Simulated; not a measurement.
# Magnons of FeO

FeO in the triclinic space group P1̄, with a = 3.049 Å, b = 3.084 Å, c = 5.275 Å, α = 87.0°, β = 88.5° and γ = 60.4°. Magnons computed with PBEsol with a Hubbard term (U − J = 4.5 eV on Fe, a chosen value on which the result depends), from exchange couplings between the atomic moments.

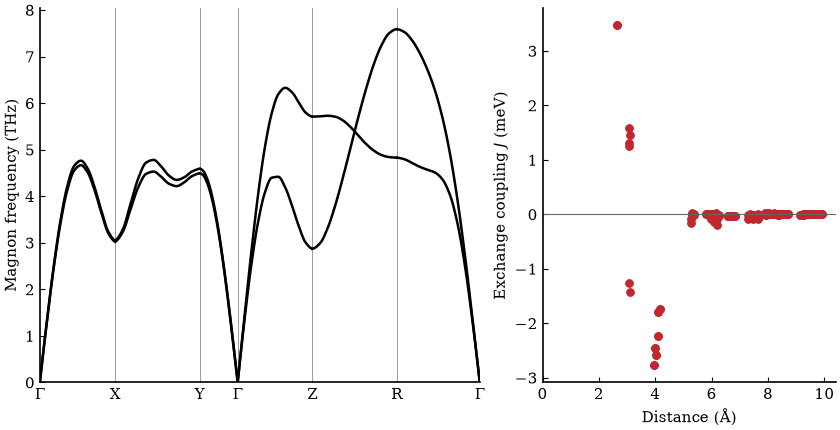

The order computed is antiferromagnetic, with moments of 3.43 μB on Fe. It is the lowest of the few orders that were tried for this material, which needn't be the order found in nature. Two branches, one for each magnetic atom of the cell, reach up to 7.59 THz, at R. From Γ towards X the energy starts out roughly in proportion to the wavevector, as it should in an antiferromagnet. The right-hand panel shows the strongest couplings. The largest, 3.5 meV between Fe atoms 2.64 Å apart, favours parallel moments. Energies are minus the sum of J e·e′ over all pairs, each counted twice, with unit vectors e. The energy of a magnon is set by couplings divided by the moment that turns. Here that is 3.9 μB an atom, more than the 3.4 μB inside the region counted as the atom: part of the spin density lies outside it. The calculation knows no magnetic anisotropy, which would open a small gap at Γ.

The run says nothing on whether this crystal structure is the stable one.

Run time: 8.5 min on 4 threads of Intel Xeon 6975P-C (Granite Rapids), shared host (SCF, exchange couplings and bands, from a saved state, PBEsol+U, spin-polarised, FeO, 4 atoms, k-mesh 10×10×6, cutoff 420 eV). The earlier runs whose files it reads are not counted.
